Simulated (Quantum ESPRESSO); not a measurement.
# S L₃ ELNES/XANES of CdS (Fm-3m) from DFT, part 2 of 3

What does one-electron theory with a core hole give for the S L₃ edge of CdS (Fm-3m)?

Quantum ESPRESSO 7.5; X-ray absorption near-edge structure, plane-wave PAW LDA, one-electron final states by a Lanczos continued fraction.

So far. Step 2 (Ground state of the crystal): On this mesh the highest filled and lowest empty levels lie 0.56 eV apart, but the smearing tails reach them, so the set-up went on as for a metal, with the excited electron kept in a neutral cell. Step 3 (Spectrum without a core hole, S atom 2): Main maxima below 24 eV (height): 3.5 eV (1.61), 15.8 eV (1.59), 16.7 eV (1.47), 19.0 eV (1.84), 21.1 eV (1.68) and 23.8 eV (1.64).

**6. The atom with a core hole**

Level of this step: all-electron atom with a core hole and its PAW potential, LDA, scalar-relativistic (Quantum ESPRESSO).

The final state has one core electron fewer, so a PAW data set is made for an atom with that hole.

S.lda-n-kjpaw-2pch.ld1.in reads:

```
&input
   title='S', zed=16., rel=1, iswitch=3, dft='PZ',
   config='1s2 2s2 2p5 3s2 3p5 3d-1'
/
&inputp
   file_pseudopw='S.lda-n-kjpaw-2pch.UPF', author='',
   lpaw=.true.,
   pseudotype=3,
   lloc=-1,
   rcloc=1.8,
   which_augfun='PSQ',
   rmatch_augfun_nc=.true.,
   nlcc=.true.,
   new_core_ps=.true.,
   rcore=1.5,
   tm=.true.,
   zval=7,
   lgipaw_reconstruction=.true., use_paw_as_gipaw=.true.
/
6
3S  1  0  2.00  0.00  1.50  1.70  0.0
3S  1  0  0.00  6.00  1.50  1.70  0.0
3P  2  1  5.00  0.00  1.50  1.70  0.0
3P  2  1  0.00  3.00  1.50  1.70  0.0
3D  3  2  0.00  0.10  1.50  1.70  0.0
3D  3  2  0.00  0.30  1.50  1.70  0.0
```

Started as:

```
ld1.x < S.lda-n-kjpaw-2pch.ld1.in > S.lda-n-kjpaw-2pch.ld1.out
```

The log of the run:

```text
     [... banner and references ...]
PAW data will be used for GIPAW calculation
     --------------------------- All-electron run ----------------------------

     S
     scalar relativistic calculation

     atomic number is 16.00
     dft =PZ   lsd =0 sic =0 latt =0  beta=0.20 tr2=1.0E-14
     Exchange-correlation= PZ
                           (   1   1   0   0   0   0   0)
     mesh =1151 r(mesh) =  99.72449 a.u. xmin = -7.00 dx = 0.01250
     1 Ry =  13.60569312 eV, c = 137.03599908

     n l     nl                  e(Ry)          e(Ha)          e(eV)
     1 0     1S 1( 2.00)      -178.7461       -89.3731     -2431.9652
     2 0     2S 1( 2.00)       -17.0171        -8.5086      -231.5300
     2 1     2P 1( 5.00)       -13.1618        -6.5809      -179.0756
[...]
final scf error:  5.3E-15 reached in  32 iterations

     Etot =    -783.912003 Ry,    -391.956002 Ha,  -10665.666149 eV

     Ekin =     786.299578 Ry,     393.149789 Ha,   10698.150758 eV
     Encl =   -1859.099770 Ry,    -929.549885 Ha,  -25294.340954 eV
     Eh   =     335.507177 Ry,     167.753589 Ha,    4564.807696 eV
     Exc  =     -46.618988 Ry,     -23.309494 Ha,    -634.283649 eV

     normalization and overlap integrals

     s(1S/1S) =  1.000000  <r> =   0.0971  <r2> =    0.0127  r(max) =   0.0633
     s(1S/2S) = -0.001086
     s(1S/3S) = -0.000354
     s(2S/2S) =  1.000000  <r> =   0.4705  <r2> =    0.2628  r(max) =   0.3829
     s(2S/3S) = -0.000187
     s(2P/2P) =  1.000000  <r> =   0.4285  <r2> =    0.2283  r(max) =   0.3174
     s(2P/3P) = -0.000135
     s(3S/3S) =  1.000000  <r> =   1.5924  <r2> =    2.9554  r(max) =   1.3363
     s(3P/3P) =  1.000000  <r> =   1.8790  <r2> =    4.2546  r(max) =   1.4585

[...]
final scf error:  5.3E-15 reached in  32 iterations

     Etot =    -783.912003 Ry,    -391.956002 Ha,  -10665.666149 eV

     Ekin =     786.299578 Ry,     393.149789 Ha,   10698.150758 eV
     Encl =   -1859.099770 Ry,    -929.549885 Ha,  -25294.340954 eV
     Eh   =     335.507177 Ry,     167.753589 Ha,    4564.807696 eV
     Exc  =     -46.618988 Ry,     -23.309494 Ha,    -634.283649 eV

     normalization and overlap integrals

     s(1S/1S) =  1.000000  <r> =   0.0971  <r2> =    0.0127  r(max) =   0.0633
     s(1S/2S) = -0.001086
     s(1S/3S) = -0.000354
     s(2S/2S) =  1.000000  <r> =   0.4705  <r2> =    0.2628  r(max) =   0.3829
     s(2S/3S) = -0.000187
     s(2P/2P) =  1.000000  <r> =   0.4285  <r2> =    0.2283  r(max) =   0.3174
     s(2P/3P) = -0.000135
     s(3S/3S) =  1.000000  <r> =   1.5924  <r2> =    2.9554  r(max) =   1.3363
     s(3P/3P) =  1.000000  <r> =   1.8790  <r2> =    4.2546  r(max) =   1.4585

     ------------------------ End of All-electron run ------------------------

     ---------------------- Testing the pseudopotential ----------------------

     S
     scalar relativistic calculation

     atomic number is 16.00   valence charge is  7.00
     dft = SLA  PZ   NOGX NOGC   lsd =0 sic =0 latt =0  beta=0.20 tr2=1.0E-14
     mesh =1151 r(mesh) =  99.72449 xmin = -7.00 dx = 0.01250

     n l     nl             e AE (Ry)        e PS (Ry)    De AE-PS (Ry)
     1 0     3S   1( 2.00)       -1.43938       -1.43938        0.00000
     2 1     3P   1( 5.00)       -0.63684       -0.63685        0.00000

     eps = 3.5E-17  iter =  4

     Etot =    -783.912003 Ry,    -391.956002 Ha,  -10665.666149 eV
     Etotps =   -69.124666 Ry,     -34.562333 Ha,    -940.488991 eV

     Ekin =      36.940657 Ry,      18.470328 Ha,     502.603240 eV
     Encl =     -84.245332 Ry,     -42.122666 Ha,   -1146.216140 eV
     Ehrt =      24.798994 Ry,      12.399497 Ha,     337.407507 eV
     Ecxc =     -46.618985 Ry,     -23.309492 Ha,    -634.283599 eV
     (Ecc =      -0.211616 Ry,      -0.105808 Ha,      -2.879178 eV)

     ---------------------- End of pseudopotential test ----------------------
```

The job ended after 0.78 s (1 MPI rank of Intel Xeon 6975P-C (Granite Rapids), shared host; peak memory 0.12 GiB).

**7. Supercell with XCH, S atom 2**

The holes are 5.5 Å apart. The excited electron is kept in the cell, where it fills the lowest empty states and screens the hole.

scf.in reads:

```
&control
   calculation='scf', prefix='x', pseudo_dir='../pp', outdir='tmp', tprnfor=.true.
/
&system
   ibrav=0, nat=8, ntyp=3, nbnd=45
   ecutwfc=43, ecutrho=560
   occupations='smearing', smearing='mv', degauss=0.015
/
&electrons
   conv_thr=8.0e-08, electron_maxstep=120
   mixing_beta=0.5
/
ATOMIC_SPECIES
Cd 1.0 Cd.lda-n-kjpaw.UPF
S0 1.0 S.lda-n-kjpaw-2pch.UPF
S 1.0 S.lda-n-kjpaw.UPF
CELL_PARAMETERS angstrom
  0.00000000 0.00000000 5.50648800
  5.50648800 0.00000000 0.00000000
  0.00000000 5.50648800 0.00000000
ATOMIC_POSITIONS crystal
Cd   0.00000000 0.00000000 0.00000000
Cd   0.00000000 0.50000000 0.50000000
Cd   0.50000000 0.50000000 0.00000000
Cd   0.50000000 0.00000000 0.50000000
S0   0.50000000 0.50000000 0.50000000
S    0.50000000 0.00000000 0.00000000
S    0.00000000 0.00000000 0.50000000
S    0.00000000 0.50000000 0.00000000
K_POINTS automatic
5 5 5 0 0 0
```

Started as:

```
OMP_NUM_THREADS=1 mpirun --oversubscribe --bind-to none -np 4 pw.x -nk 4 -in scf.in > scf.out
```

The log of the run:

```text
     [... banner and references ...]
[banner, memory and clock lines left out]
using ibrav=0 with symmetry is DISCOURAGED, use correct ibrav instead

     G-vector sticks info

     bravais-lattice index     =            0
     lattice parameter (alat)  =      10.4058  a.u.
     unit-cell volume          =    1126.7322 (a.u.)^3
     number of atoms/cell      =            8
     number of atomic types    =            3
     number of electrons       =        73.00
     number of Kohn-Sham states=           45
     kinetic-energy cutoff     =      43.0000  Ry
     charge density cutoff     =     560.0000  Ry
     scf convergence threshold =      8.0E-08
     mixing beta               =       0.5000
     number of iterations used =            8  plain     mixing
     Exchange-correlation= SLA  PZ   NOGX NOGC
                           (   1   1   0   0   0   0   0)

     celldm(1)=  10.405754  celldm(2)=   0.000000  celldm(3)=   0.000000
     celldm(4)=   0.000000  celldm(5)=   0.000000  celldm(6)=   0.000000

     crystal axes: (cart. coord. in units of alat)
               a(1) = (   0.000000   0.000000   1.000000 )
               a(2) = (   1.000000   0.000000   0.000000 )
               a(3) = (   0.000000   1.000000   0.000000 )

     reciprocal axes: (cart. coord. in units 2 pi/alat)
               b(1) = (  0.000000  0.000000  1.000000 )
               b(2) = (  1.000000  0.000000  0.000000 )
               b(3) = (  0.000000  1.000000  0.000000 )

     PseudoPot. #1 for Cd:     Pseudo is Projector augmented-wave + core cor, Zval = 12.0

     ../pp/S.lda-n-kjpaw-2pch.UPF
     Pseudo is Projector augmented-wave + core cor, Zval =  7.0
[...]
iteration # 12     ecut=    43.00 Ry     beta= 0.50
     Davidson diagonalization with overlap
     ethr =  1.30E-10,  avg # of iterations =  2.3

     End of self-consistent calculation

          k = 0.0000 0.0000 0.0000 (  5377 PWs)   bands (ev):

    -7.3376  -4.7189  -4.0835  -4.0835  -0.0110  -0.0110  -0.0110   0.1205
     0.1205   0.2071   0.2071   0.2071   0.2814   0.3675   0.3675   0.3751
     0.3751   0.3751   0.5943   0.5943   0.5943   0.7070   1.1707   1.1707
     2.6087   2.6087   2.6087   4.5534   4.5534   4.5534   5.5618   5.5618
     5.5618   6.6466   6.6466   6.6466   7.4237   7.5465   7.5465   8.0980
    13.4957  13.4957  13.4957  16.3402  16.3402

     [... bands of 9 further k-points ...]

     the Fermi energy is     9.0958 ev

!    total energy              =   -1747.75247940 Ry
     total all-electron energy =    -47889.682003 Ry
     estimated scf accuracy    <       0.00000004 Ry
     smearing contrib. (-TS)   =      -0.00004441 Ry
     internal energy E=F+TS    =   -1747.75243499 Ry

     The total energy is F=E-TS. E is the sum of the following terms:
     one-electron contribution =     -82.32487648 Ry
     hartree contribution      =     106.79744629 Ry
     xc contribution           =    -111.57334205 Ry
     ewald contribution        =    -385.63240862 Ry
     one-center paw contrib.   =   -1275.01925413 Ry

     convergence has been achieved in  12 iterations

     Forces acting on atoms (cartesian axes, Ry/au):

     atom    1 type  1   force =     0.00000000    0.00000000    0.00000000
     atom    2 type  1   force =     0.00000000    0.00000000    0.00000000
     atom    3 type  1   force =     0.00000000    0.00000000    0.00000000
[...]
atom    7 type  3   force =     0.00000000    0.00000000    0.00000000
     atom    8 type  3   force =     0.00000000    0.00000000    0.00000000

     Total force =     0.000000     Total SCF correction =     0.000000

     XML data file, charge density, pseudopotentials, collected wavefunctions
```

It took 29 s on 4 MPI ranks; peak memory 0.36 GiB.

Energy with the hole: -651572.317 eV, cores included.

**8. Spectrum with XCH, S atom 2**

The Lanczos recursion gives the spectrum without computing empty bands; each polarisation needs a run of its own on the full k mesh. xe0 is set between filled and empty states, and states below it are cut, here at the Fermi level, which holds the excited electron. The file of filecore holds the core orbital, taken from the hole-free data set.

xspectra.in reads:

```
&input_xspectra
   calculation='xanes_dipole', edge='L3'
   prefix='x', outdir='tmp', xiabs=2, xe0=9.0958
   xonly_plot=.false., x_save_file='xanes.sav'
   xniter=3000, xcheck_conv=20, xerror=0.005
   xcoordcrys=.false., xepsilon(1)=1, xepsilon(2)=0, xepsilon(3)=0
/
&plot
   xnepoint=413, xemin=-10, xemax=45, terminator=.true., cut_occ_states=.true.
   xgamma=0.4
/
&pseudos
   filecore='../S.wfc'
/
&cut_occ
   cut_desmooth=0.1, cut_stepl=0.05, cut_stepu=0.05, cut_ierror=1e-5
/
6 6 6 0 0 0
```

Started as:

```
OMP_NUM_THREADS=1 mpirun --oversubscribe --bind-to none -np 4 xspectra.x -nk 4 -in xspectra.in > xspectra.out
```

The log of the run:

```text
     [... banner and references ...]
Reading input_file

     calculation: xanes_dipole

     xepsilon  [cartesian coordinates]:   1.000000   0.000000   0.000000

     xonly_plot: FALSE
        => complete calculation: Lanczos + spectrum plot

     filecore (core-wavefunction file): ../S.wfc

     main plot parameters:
        cut_occ_states: TRUE
        gamma_mode:  constant
        -> using xgamma [eV]:  0.40
        xemin [eV]: -10.00
        xemax [eV]:  45.00
        xnepoint:  413
        xe0 [eV]:   9.095800 (energy zero read in input file)

     WARNING: variable ef_r is obsolete

                      Reading SCF save directory: x.save

     tmp/x.save/

     Exchange-correlation= PZ
                           (   1   1   0   0   0   0   0)

     G-vector sticks info

                           Getting the Fermi energy

     From SCF save directory:
        ehomo [eV]:    9.2505 (highest occupied level)
        elumo [eV]:    9.7029 (lowest occupied level)
        ef    [eV]:    9.2505

     -> ef (in eV) will be written in x_save_file

                           Energy zero of the spectrum

     -> ef will NOT be used as energy zero of the spectrum
       (because xe0 read in input file)

     G-vector sticks info

     bravais-lattice index     =            0
     lattice parameter (alat)  =      10.4058  a.u.
     unit-cell volume          =    1126.7322 (a.u.)^3
     number of atoms/cell      =            8
     number of atomic types    =            3
     number of electrons       =        73.00
     number of Kohn-Sham states=           45
     kinetic-energy cutoff     =      43.0000  Ry
     charge density cutoff     =     560.0000  Ry
     Exchange-correlation= PZ
                           (   1   1   0   0   0   0   0)

     celldm(1)=  10.405754  celldm(2)=   0.000000  celldm(3)=   0.000000
     celldm(4)=   0.000000  celldm(5)=   0.000000  celldm(6)=   0.000000

     crystal axes: (cart. coord. in units of alat)
               a(1) = (   0.000000   0.000000   1.000000 )
               a(2) = (   1.000000   0.000000   0.000000 )
               a(3) = (   0.000000   1.000000   0.000000 )

     reciprocal axes: (cart. coord. in units 2 pi/alat)
               b(1) = (  0.000000  0.000000  1.000000 )
               b(2) = (  1.000000  0.000000  0.000000 )
               b(3) = (  0.000000  1.000000  0.000000 )

     PseudoPot. #1 for Cd:     Pseudo is Projector augmented-wave + core cor, Zval = 12.0

     ../pp/S.lda-n-kjpaw-2pch.UPF
     Pseudo is Projector augmented-wave + core cor, Zval =  7.0
     Shape of augmentation charge: PSQ
     Using radial grid of 1151 points,  6 beta functions with:
                l(1) =   0
                l(2) =   0
                l(3) =   1
                l(4) =   1
                l(5) =   2
[...]
Q(r) pseudized with 0 coefficients

     ../pp/S.lda-n-kjpaw.UPF
     Pseudo is Projector augmented-wave + core cor, Zval =  6.0
     Shape of augmentation charge: PSQ
     Using radial grid of 1151 points,  6 beta functions with:
[...]
l(4) =   1
                l(5) =   2
                l(6) =   2
     Q(r) pseudized with 0 coefficients

     atomic species   valence    mass     pseudopotential
     Cd               12.00     1.00000     Cd( 1.00)
     S0                7.00     1.00000     S ( 1.00)
     S                 6.00     1.00000     S ( 1.00)

     48 Sym. Ops., with inversion, found

   Cartesian axes

     site n.     atom                  positions (alat units)
         1        Cd     tau(   1) = (   0.0000000   0.0000000   0.0000000  )
         2        Cd     tau(   2) = (   0.5000000   0.5000000   0.0000000  )
         3        Cd     tau(   3) = (   0.5000000   0.0000000   0.5000000  )
         4        Cd     tau(   4) = (   0.0000000   0.5000000   0.5000000  )
         5        S0     tau(   5) = (   0.5000000   0.5000000   0.5000000  )
         6        S      tau(   6) = (   0.0000000   0.0000000   0.5000000  )
[...]
number of k points=   216  Marzari-Vanderbilt smearing, width (Ry)=  0.0150

     Number of k-points >= 100: set verbosity='high' to print them.

     Dense  grid:   251967 G-vectors     FFT dimensions: (  80,  80,  80)

     Smooth grid:    42931 G-vectors     FFT dimensions: (  45,  45,  45)

     The potential is recalculated from file :
     tmp/x.save/charge-density

     Starting wfcs are   52 atomic wfcs
     Checking if some PAW data can be deallocated...

               Reading core wavefunction file for the absorbing atom

     ../S.wfc successfully read

                              Attributing the PAW radii
                     for the absorbing atom [units: Bohr radius]

        PAW proj 1: r_paw(l= 0)= 2.55  (1.5*r_cut)
        PAW proj 2: r_paw(l= 0)= 2.55  (1.5*r_cut)
        PAW proj 3: r_paw(l= 1)= 2.55  (1.5*r_cut)
        PAW proj 4: r_paw(l= 1)= 2.55  (1.5*r_cut)
        PAW proj 5: r_paw(l= 2)= 2.55  (1.5*r_cut)
        PAW proj 6: r_paw(l= 2)= 2.55  (1.5*r_cut)

        NB: The calculation will not necessary use all these r_paw values.
            - For a edge in the electric-dipole approximation,
              only the r_paw(l=1) values are used.
            - For a K edge in the electric-quadrupole approximation,
              only the r_paw(l=2) values are used.

            - For a L2 or L3 edge in the electric-quadrupole approximation,

              all projectors (s, p and d) are used.

     init_gipaw_1: projectors nearly linearly dependent:
     ntyp =  2, l/n1/n2 =  2 2 1  0.99898174
     init_gipaw_1: projectors nearly linearly dependent:
     ntyp =  3, l/n1/n2 =  2 2 1  0.99920424

                          Starting XANES calculation
                     in the electric dipole approximation
     Method of calculation based on the Lanczos recursion algorithm
        - STEP 1: Construction of a kpoint-dependent Lanczos basis,
          in which the Hamiltonian is tridiagonal (each 'iter'
          corresponds to the calculation of one more Lanczos vector)
        - STEP 2: Calculation of the cross-section as a continued fraction
          averaged over the k-points.

     ... Begin STEP 1 ...

        Radial transition matrix element(s) used in the calculation of the
        initial vector of the Lanczos basis (|tilde{phi}_abs> normalized)
l =  2    Radial matrix element proj. ( 1)=    0.26485691
l =  2    Radial matrix element proj. ( 2)=    0.27894642
l =  0    Radial matrix element proj. ( 1)=    0.14129475
l =  0    Radial matrix element proj. ( 2)=    0.09155926
NB: the    54 k-point are not all listed below because npool=  4

               Lanczos Number                 1  of            4

        |-------------------------------------------------------------
        ! k-point #     1:  ( 0.0000,  0.0000,  0.0000),  0.0093,   1
        |-------------------------------------------------------------
        |   Norm of the initial Lanczos vector: 0.26478007E+00
        |   Estimated error at iter     20:   1.01023398
        |   Estimated error at iter     40:   0.38731854
        |   Estimated error at iter     60:   0.27401883
        |   Estimated error at iter     80:   0.11628914
        |   Estimated error at iter    100:   0.15788166
[...]
!   => CONVERGED at iter    240 with error=  0.00220966
        |-------------------------------------------------------------
        ! k-point #     2:  ( 0.0000,  0.1667,  0.0000),  0.0093,   1
        |-------------------------------------------------------------
        |   Norm of the initial Lanczos vector: 0.26477080E+00
[...]
|   Estimated error at iter    300:   0.00569400
        |   Estimated error at iter    320:   0.01062944
        |   Estimated error at iter    340:   0.00549162
        !   => CONVERGED at iter    360 with error=  0.00280275
        |-------------------------------------------------------------
     [... 213 further k-points ...]
        ! k-point #    54:  ( 0.3333,  0.8333,  0.1667),  0.0093,   1
        |-------------------------------------------------------------
        |   Norm of the initial Lanczos vector: 0.26476516E+00

     Results of STEP 1 successfully written in x_save_file
     x_save_file name:
     ->  xanes.sav
     x_save_file version:  2

     ... End STEP 1 ...

     ... Begin STEP 2 ...

     The spectrum is calculated using the following parameters:
        xe0 [eV]:    9.0958
        the occupied states are elimintate from the spectrum
        xemin [eV]: -10.00
        xemax [eV]:  45.00
        xnepoint:  413
        constant broadening parameter [eV]:    0.400
        Core level energy [eV]:  -162.5
         (from electron binding energy of neutral atoms in X-ray data booklet)

     Cross-section successfully written in xanes.dat

     ... End STEP 2 ...

                                END JOB XSpectra
```

Elapsed: 3.6 min, on 4 MPI ranks; peak memory 0.3 GiB.

The S L₃ spectrum, S atom 2, excited-electron core hole (neutral cell) (energy from the energy zero of the input (xe0, at the border of filled and empty states); intensity scaled to a mean of 1 over the first 20 eV; the points at xe0, where the cut of filled states can leave a spike, are interpolated):

```csv
E (eV),intensity
-2.0,0.06
-0.5,0.20
1.0,0.92
2.5,1.23
4.0,0.58
5.5,0.93
7.0,0.51
8.5,0.62
10.0,0.88
11.5,0.79
13.0,1.04
14.5,1.37
16.0,1.09
17.5,1.55
19.0,1.45
20.5,1.15
22.0,1.31
23.5,1.44
25.0,1.60
26.5,1.97
28.0,1.94
29.5,1.93
31.0,1.42
```

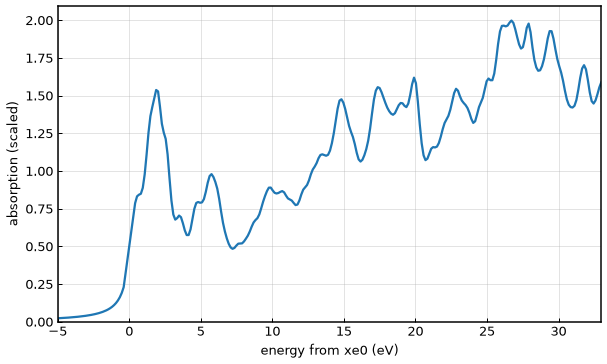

The S L₃ edge, S atom 2, excited-electron core hole (neutral cell): main maxima at 17.4, 19.9 and 22.8 eV.

Main maxima below 24 eV (height): 1.9 eV (1.54), 14.8 eV (1.48), 17.4 eV (1.56), 19.0 eV (1.45), 19.9 eV (1.62) and 22.8 eV (1.55). 

The total-energy difference is 162.14 eV. Two terms are added: -0.99 eV, since the hole is spin-paired here and a spin-polarised one costs that much less in the free atom (computed apart); −0.39 eV, a third of the tabulated L₂–L₃ splitting, since the scalar-relativistic hole is their mean. The photon energy is then 160.76 eV. The functional leaves an error of a few eV in such absolute values.

(Continued in part 3 of 3.)

[Banner, clock and machine lines of the logs are left out without a mark of their own.]

[Logs are printed without paths, hosts, clocks, repeated set-up lines and the standing remarks that a program may print on its own settings, such as how far it seeks lower states.]

[Hosts, paths, dates, database ids (printed as entryN), source tags and the programs' standing remarks are cut or masked in the printed files.]

[Lists of maxima count a maximum above −3 eV only where it reaches 4 % of the highest in the window and stands out from its surroundings by 2 % of it (1.5 % where it reaches 55 %); shoulders and weaker maxima are passed over, and of the rest the first, up to two pre-edge ones and the few strongest are named.]
